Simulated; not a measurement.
# Magnetic transition of KFeF₃ from computed couplings

KFeF₃ in the cubic space group Pm3̄m; a = 4.120 Å. Exchange couplings were calculated with the PBE+U functional (a plane-wave cutoff of 420 eV and 3 × 6 × 6 k-points for the magnetic cell of 10 atoms), with U = 4.5 eV on Fe d, in the antiferromagnetic state. A classical Heisenberg model with these couplings (pairs out to 4.1 Å, 768 spins in a periodic cell) was then sampled by Monte Carlo. The order parameter is 1 when all spins follow the pattern of the state that the couplings come from.

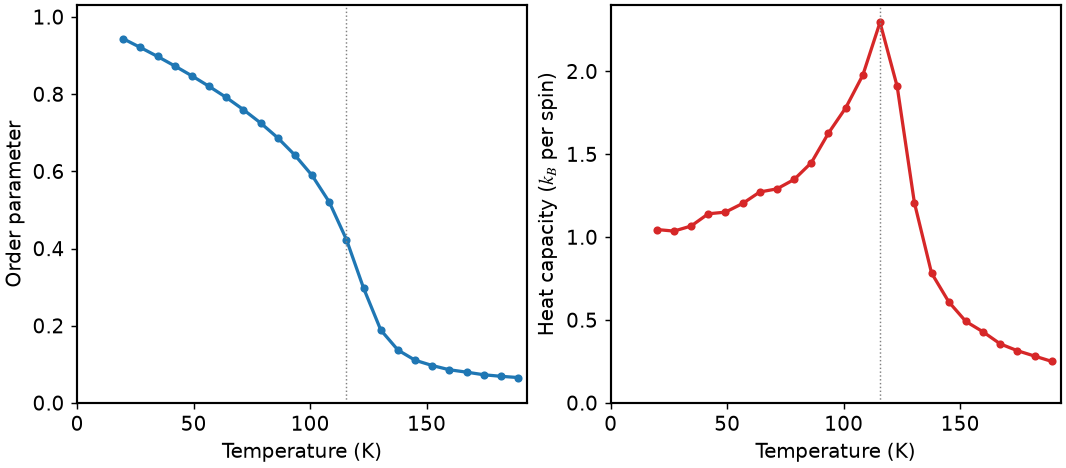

The heat capacity is highest at 116 K, and the order parameter falls through one half at 110 K. Mean-field theory with the same couplings gives 165 K, 42 % more: it leaves out fluctuations, and the small cell moves the peak down by a few per cent too. The heat capacity tends to about 1 k_B per spin at low temperature, as it must for classical spins; real, quantum spins freeze out and it goes to zero. In experiment too, the crystal is an antiferromagnet.

Cost of the run (SCF, exchange couplings and bands, from a saved state, PBE+U, spin-polarised, KFeF3, 10 atoms, k-mesh 3×6×6, cutoff 420 eV): 4.2 min of wall time on 4 threads of AMD EPYC 9R45 (Zen 5), shared host. The earlier runs whose files it reads are not counted.
